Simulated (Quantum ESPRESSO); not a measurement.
**Magnetic state of GdCl3 from several starts**

A self-consistent run ends on one state, which hangs on the start. Several orders of GdCl3 are started in Quantum ESPRESSO and their energies compared.

Main program and level: Quantum ESPRESSO 7.5; PBE with U = 6 eV on Gd f (atomic projectors); plane waves with SSSP 1.3 efficiency PBE potentials, no spin-orbit coupling.

### 1. The structure

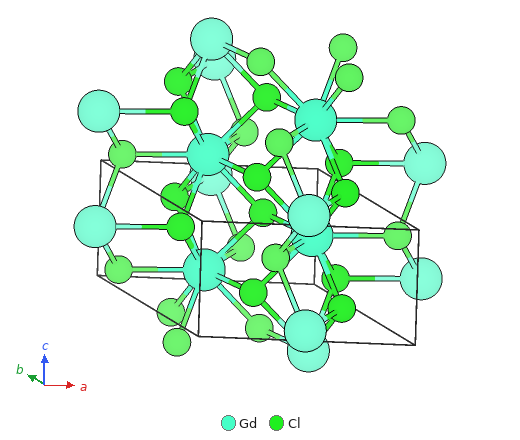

Start, viewed slightly off an axis; gadolinium teal, chlorine green. 1×1×2 cells are drawn. Some periodic images of atoms are drawn too.

The cell comes from the Crystallography Open Database.

### 2. Run 1 (ferro ++)

The signs are those of the starting moments on the seeded atoms, the atoms that are given a moment.

Contents of pw.in:

```
&CONTROL
  calculation = 'scf'
  prefix = 'pwscf'
  outdir = './tmp'
  pseudo_dir = './pseudo'
  disk_io = 'nowf'
/
&SYSTEM
  ibrav = 0
  celldm(1) = 8
  nat = 8
  ntyp = 2
  ecutwfc = 50
  ecutrho = 400
  nbnd = 58
  occupations = 'smearing'
  smearing = 'fd'
  degauss = 0.00367493
  nspin = 2
  starting_magnetization(1) = 0.3889
  starting_magnetization(2) = 0
/
&ELECTRONS
  conv_thr = 1.6d-08
  electron_maxstep = 150
  mixing_beta = 0.3
/
ATOMIC_SPECIES
Gd    157.2500 Gd.paw.z_18.atompaw.wentzcovitch.v1.2.upf
Cl     35.4500 cl_pbe_v1.4.uspp.F.UPF
CELL_PARAMETERS alat
   1.7392566819524    0.0000000000000    0.0000000000000
  -0.8696283409762    1.5062404702810    0.0000000000000
   0.0000000000000    0.0000000000000    0.9696657176986
ATOMIC_POSITIONS crystal
Gd      0.3333333333    0.6666666667    0.2500000000
Gd      0.6666666667    0.3333333333    0.7500000000
Cl      0.3900000000    0.3027000000    0.2500000000
Cl      0.0873000000    0.3900000000    0.7500000000
Cl      0.6973000000    0.0873000000    0.2500000000
Cl      0.6100000000    0.6973000000    0.7500000000
Cl      0.9127000000    0.6100000000    0.2500000000
Cl      0.3027000000    0.9127000000    0.7500000000
K_POINTS automatic
6 6 6 0 0 0
HUBBARD {atomic}
U Gd-4f 6.0000
```

Command:

```
> OMP_NUM_THREADS=1 mpirun -n 8 pw.x -nk 8 -in pw.in > pw.out
```

What it wrote:

```text
Program PWSCF v.7.5 starts

     file Gd.paw.z_18.atompaw.wentzcovitch.v1.2.upf: wavefunction(s)  6S 0P 5D 0D 4F 0F renormalized
     Message from routine setup:
     using ibrav=0 with symmetry is DISCOURAGED, use correct ibrav instead

     K-points division:     npool     =       8
     Subspace diagonalization in iterative solution of the eigenvalue problem:

     G-vector sticks info
     --------------------
     sticks:   dense  smooth     PW     G-vecs:    dense   smooth      PW
     Sum        5353    2677    769               175813    62123    9595

     Using Slab Decomposition

     bravais-lattice index     =            0
     lattice parameter (alat)  =       8.0000  a.u.
     unit-cell volume          =    1300.6187 (a.u.)^3
     number of atoms/cell      =            8
     number of atomic types    =            2
     number of electrons       =        78.00
     number of Kohn-Sham states=           58
     kinetic-energy cutoff     =      50.0000  Ry
     charge density cutoff     =     400.0000  Ry
     scf convergence threshold =      1.6E-08
     mixing beta               =       0.3000
     number of iterations used =            8  plain     mixing
     Exchange-correlation=  SLA  PW   PBX  PBC
                           (   1   4   3   4   0   0   0)
     Hubbard projectors: atomic
     Hubbard parameters of DFT+U (Dudarev formulation) in eV:
     U(Gd-4f) =  6.0000

     Internal variables: lda_plus_u =T, lda_plus_u_kind = 0

     Internal variables: orbital_resolved =F, hub_pot_fix =F, apply_U = F

     celldm(1)=   8.000000  celldm(2)=   0.000000  celldm(3)=   0.000000
     celldm(4)=   0.000000  celldm(5)=   0.000000  celldm(6)=   0.000000

     crystal axes: (cart. coord. in units of alat)
               a(1) = (   1.739257   0.000000   0.000000 )
               a(2) = (  -0.869628   1.506240   0.000000 )
               a(3) = (   0.000000   0.000000   0.969666 )

     reciprocal axes: (cart. coord. in units 2 pi/alat)
               b(1) = (  0.574958  0.331952 -0.000000 )
               b(2) = (  0.000000  0.663905  0.000000 )
               b(3) = (  0.000000 -0.000000  1.031283 )

     PseudoPot. # 1 for Gd read from file:
     Gd.paw.z_18.atompaw.wentzcovitch.v1.2.upf
     Pseudo is Projector augmented-wave + core cor, Zval = 18.0
     Generated using ATOMPAW code
     Shape of augmentation charge: BESSEL
     Using radial grid of 1110 points,  8 beta functions with:
                l(1) =   0
                l(2) =   0
                l(3) =   1
                l(4) =   1
                l(5) =   2
                l(6) =   2
                l(7) =   3
                l(8) =   3
     Q(r) pseudized with 0 coefficients

     PseudoPot. # 2 for Cl read from file:
     cl_pbe_v1.4.uspp.F.UPF
     Pseudo is Ultrasoft + core correction, Zval =  7.0
     Generated by new atomic code, or converted to UPF format
     Using radial grid of  909 points,  6 beta functions with:
                l(1) =   0
                l(2) =   0
                l(3) =   1
                l(4) =   1
                l(5) =   2
                l(6) =   2
     Q(r) pseudized with  8 coefficients,  rinner =    1.300   1.300   1.300
                                                       1.300   1.300

     atomic species   valence    mass     pseudopotential
     Gd               18.00   157.25000     Gd( 1.00)
     Cl                7.00    35.45000     Cl( 1.00)

     Starting magnetic structure
     atomic species   magnetization
     Gd              0.389
     Cl              0.000

     12 Sym. Ops., with inversion, found ( 6 have fractional translation)

   Cartesian axes

     site n.     atom                  positions (alat units)
         1        Gd     tau(   1) = (  -0.0000000   1.0041603   0.2424164  )
         2        Gd     tau(   2) = (   0.8696283   0.5020802   0.7272493  )
         3        Cl     tau(   3) = (   0.4150736   0.4559390   0.2424164  )
         4        Cl     tau(   4) = (  -0.1873179   0.5874338   0.7272493  )
         5        Cl     tau(   5) = (   1.1368651   0.1314948   0.2424164  )
         6        Cl     tau(   6) = (   0.4545547   1.0503015   0.7272493  )
         7        Cl     tau(   7) = (   1.0569463   0.9188067   0.2424164  )
         8        Cl     tau(   8) = (  -0.2672368   1.3747457   0.7272493  )

     number of k points=    32  Fermi-Dirac smearing, width (Ry)=  0.0037
                       cart. coord. in units 2pi/alat
        k(    1) = (   0.0000000   0.0000000   0.0000000), wk =   0.0046296
        k(    2) = (   0.0000000   0.0000000   0.1718805), wk =   0.0092593
        k(    3) = (   0.0000000   0.0000000   0.3437611), wk =   0.0092593
        k(    4) = (   0.0000000   0.0000000  -0.5156416), wk =   0.0046296
        k(    5) = (   0.0000000   0.1106508   0.0000000), wk =   0.0277778
        [... 27 further k-points ...]

     Dense  grid:   175813 G-vectors     FFT dimensions: (  90,  90,  50)

     Smooth grid:    62123 G-vectors     FFT dimensions: (  64,  64,  36)

     Generating pointlists ...
     new r_m :   0.2748 (alat units)  2.1984 (a.u.) for type    1
     new r_m :   0.2748 (alat units)  2.1984 (a.u.) for type    2

     Initial potential from superposition of free atoms

     starting charge      77.9896, renormalised to      78.0000

     negative rho (up, down):  4.383E-02 4.512E-02

     STARTING HUBBARD OCCUPATIONS:

     =================== HUBBARD OCCUPATIONS ===================
     ------------------------ ATOM    1 ------------------------
     Tr[ns(  1)] (up, down, total) =   7.00000  0.00000  7.00000
     Atomic magnetic moment for atom   1 =   7.00000
     [... lines left out ...]
     ------------------------ ATOM    2 ------------------------
     Tr[ns(  2)] (up, down, total) =   7.00000  0.00000  7.00000
     Atomic magnetic moment for atom   2 =   7.00000
     [... lines left out ...]
     Number of occupied Hubbard levels =   14.0000

     Atomic wfc used for Hubbard projectors are NOT orthogonalized

     Starting wfcs are   88 randomized atomic wfcs
     Checking if some PAW data can be deallocated...

     Self-consistent Calculation

     iteration #  1     ecut=    50.00 Ry     beta= 0.30
     Davidson diagonalization with overlap
     ethr =  1.00E-02,  avg # of iterations =  4.0

     =================== HUBBARD OCCUPATIONS ===================
     ------------------------ ATOM    1 ------------------------
     Tr[ns(  1)] (up, down, total) =   7.01109  0.03740  7.04848
     Atomic magnetic moment for atom   1 =   6.97369
     [... lines left out ...]
     ------------------------ ATOM    2 ------------------------
     Tr[ns(  2)] (up, down, total) =   7.01109  0.03740  7.04848
     Atomic magnetic moment for atom   2 =   6.97369
     [... lines left out ...]
     Number of occupied Hubbard levels =   14.0970

     Threshold (ethr) on eigenvalues was too large:
     Diagonalizing with lowered threshold

     Davidson diagonalization with overlap
     ethr =  9.46E-04,  avg # of iterations =  1.9

     negative rho (up, down):  4.447E-02 4.563E-02

     total energy              =   -1568.74921736 Ry
     estimated scf accuracy    <       0.71931081 Ry

     total magnetization       =    14.00 Bohr mag/cell
     absolute magnetization    =    14.76 Bohr mag/cell

     iteration #  2     ecut=    50.00 Ry     beta= 0.30
     Davidson diagonalization with overlap
     ethr =  9.22E-04,  avg # of iterations =  2.0

     negative rho (up, down):  4.446E-02 4.545E-02

     total energy              =   -1568.96897711 Ry
     estimated scf accuracy    <       0.28309662 Ry

     total magnetization       =    14.00 Bohr mag/cell
     absolute magnetization    =    14.78 Bohr mag/cell

     iteration #  3     ecut=    50.00 Ry     beta= 0.30
     Davidson diagonalization with overlap
     ethr =  3.63E-04,  avg # of iterations =  1.9

     negative rho (up, down):  4.404E-02 4.475E-02

     total energy              =   -1569.03464631 Ry
     estimated scf accuracy    <       0.06192901 Ry

     total magnetization       =    14.00 Bohr mag/cell
     absolute magnetization    =    14.65 Bohr mag/cell

     [... further iterations left out ...]

     iteration #  9     ecut=    50.00 Ry     beta= 0.30
     Davidson diagonalization with overlap
     ethr =  1.37E-09,  avg # of iterations =  3.4

     negative rho (up, down):  4.372E-02 4.401E-02

     total energy              =   -1569.03921422 Ry
     estimated scf accuracy    <       0.00000008 Ry

     total magnetization       =    14.00 Bohr mag/cell
     absolute magnetization    =    14.35 Bohr mag/cell

     iteration # 10     ecut=    50.00 Ry     beta= 0.30
     Davidson diagonalization with overlap
     ethr =  1.03E-10,  avg # of iterations =  5.3

     negative rho (up, down):  4.371E-02 4.400E-02

     total energy              =   -1569.03921435 Ry
     estimated scf accuracy    <       0.00000007 Ry

     total magnetization       =    14.00 Bohr mag/cell
     absolute magnetization    =    14.35 Bohr mag/cell

     iteration # 11     ecut=    50.00 Ry     beta= 0.30
     Davidson diagonalization with overlap
     ethr =  9.04E-11,  avg # of iterations =  1.5

     negative rho (up, down):  4.372E-02 4.400E-02

     total energy              =   -1569.03921435 Ry
     estimated scf accuracy    <       0.00000002 Ry

     total magnetization       =    14.00 Bohr mag/cell
     absolute magnetization    =    14.35 Bohr mag/cell

     iteration # 12     ecut=    50.00 Ry     beta= 0.30
     Davidson diagonalization with overlap
     ethr =  2.92E-11,  avg # of iterations =  2.3

     negative rho (up, down):  4.371E-02 4.400E-02

     Magnetic moment per site  (integrated on atomic sphere of radius R)
     atom   1 (R=0.275)  charge= 15.0494  magn=  6.9936
     atom   2 (R=0.275)  charge= 15.0494  magn=  6.9936
     atom   3 (R=0.275)  charge=  6.2388  magn= -0.0257
     atom   4 (R=0.275)  charge=  6.2388  magn= -0.0257
     atom   5 (R=0.275)  charge=  6.2388  magn= -0.0257
     atom   6 (R=0.275)  charge=  6.2388  magn= -0.0257
     atom   7 (R=0.275)  charge=  6.2388  magn= -0.0257
     atom   8 (R=0.275)  charge=  6.2388  magn= -0.0257

     End of self-consistent calculation

     =================== HUBBARD OCCUPATIONS ===================
     ------------------------ ATOM    1 ------------------------
     Tr[ns(  1)] (up, down, total) =   7.01080  0.04443  7.05523
     Atomic magnetic moment for atom   1 =   6.96637
     [... lines left out ...]
     ------------------------ ATOM    2 ------------------------
     Tr[ns(  2)] (up, down, total) =   7.01080  0.04443  7.05523
     Atomic magnetic moment for atom   2 =   6.96637
     [... lines left out ...]
     Number of occupied Hubbard levels =   14.1105

     [... lines left out ...]
     the Fermi energy is     8.2307 ev

!    total energy              =   -1569.03921436 Ry
     estimated scf accuracy    <          1.5E-09 Ry
     smearing contrib. (-TS)   =      -0.00000000 Ry
     internal energy E=F+TS    =   -1569.03921436 Ry

     The total energy is F=E-TS. E is the sum of the following terms:
     one-electron contribution =    -339.38395260 Ry
     hartree contribution      =     209.12931429 Ry
     xc contribution           =    -104.16886595 Ry
     ewald contribution        =    -403.57523501 Ry
     Hubbard energy            =       0.01468427 Ry
     one-center paw contrib.   =    -931.05515937 Ry

     total magnetization       =    14.00 Bohr mag/cell
     absolute magnetization    =    14.35 Bohr mag/cell

     convergence has been achieved in  12 iterations

=------------------------------------------------------------------------------=
   JOB DONE.
=------------------------------------------------------------------------------=
```

It took 5.9 min on 8 MPI ranks of Intel Xeon at 2.50GHz (Skylake/Cascade Lake), shared host; peak memory 3.4 GiB.

Spin moment in the atom's sphere by atom:

```tsv
atom	spin moment in the atom's sphere (μB)
Gd1	6.99
Gd2	6.99
Cl3	-0.03
Cl4	-0.03
Cl5	-0.03
Cl6	-0.03
Cl7	-0.03
Cl8	-0.03
```

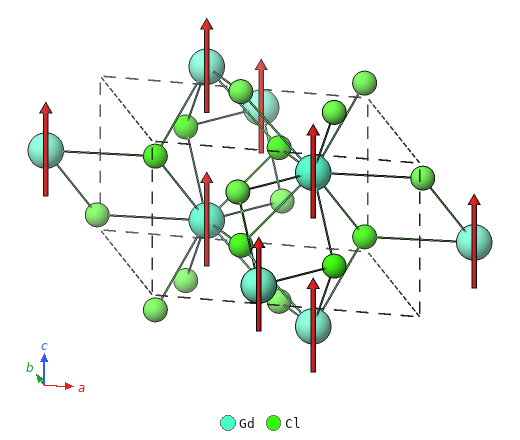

Spin moment in the atom's sphere as arrows, the longest 6.99 μB. Up and down stand for the sign. Arrows give size and sign along the axis of quantisation, drawn up and down the page. Some periodic images of atoms are drawn too.

Read from the output:

| Property | Result |
| --- | --- |
| smearing term TS | 8.54e-12 eV |
| magnetization | 14 μB |
| absolute magnetization | 14.35 μB |
| final state | ferromagnetic |

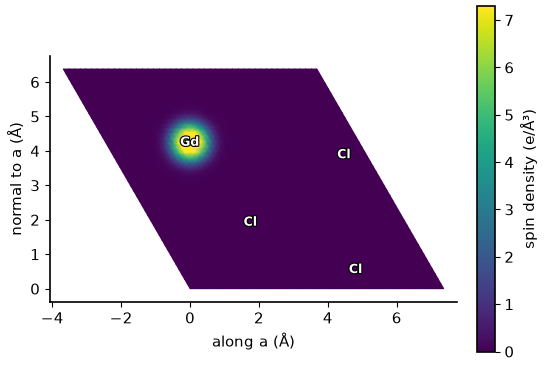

Spin density in the ab plane at fractional z = 0.250, with atoms of Gd and Cl within 0.2 Å of it.

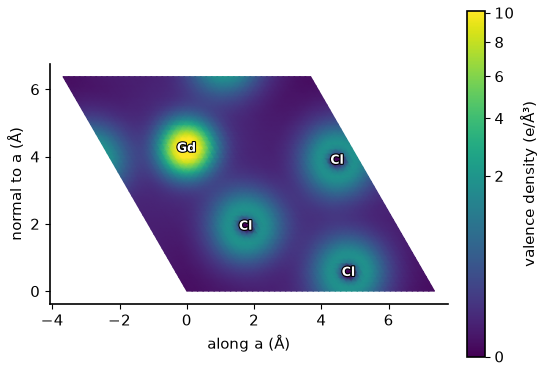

Valence density in the ab plane at fractional z = 0.250, with atoms of Gd and Cl within 0.2 Å of it. It is the smooth field of the valence electrons, not physical close to the nuclei. The colour scale is stretched toward low values.

[end of part 1 of 2]

[Logs and program files are shortened in this print: banners, set-up blocks, solver, clock and traceback lines can be left out without a mark of their own.]

[Logs are printed without paths, hosts, clocks, repeated set-up lines and the standing remarks that a program may print on its own settings, such as how far it seeks lower states.]

[Hosts, paths, dates, database ids (printed as entryN), source tags and the programs' standing remarks are cut or masked in the printed files.]

[Where a cell is said to come from a database of computed structures, the database is the Materials Project.]
